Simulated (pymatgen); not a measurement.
# DyN with part of its Dy replaced by La

DyN, cubic, space group Fm3̄m (No. 225), a = 4.905 Å. Kinematic patterns for neutrons of 1.1545 Å, with 40 % of the Dy atoms replaced at random by La. Each pattern is scaled to its strongest line.

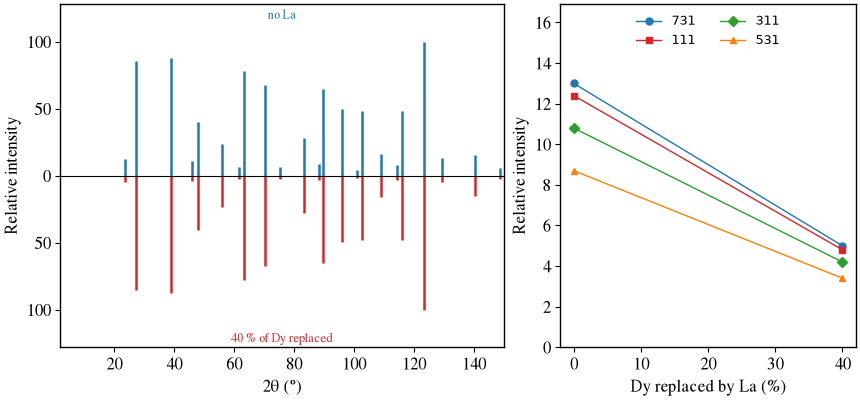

(731) at 129.37° changes most, from 13 % of the strongest line to 5 %. The cell was kept fixed, so the lines stay where they are; in a real solid solution the lattice constants would change too and shift them.

Unless a measurement is named, the values are calculated.

What the underlying runs cost (pymatgen, neutron powder pattern, DyN): 2 runs, 1.5 to 1.6 s each, on 1 thread of Arm Neoverse V1, shared host.
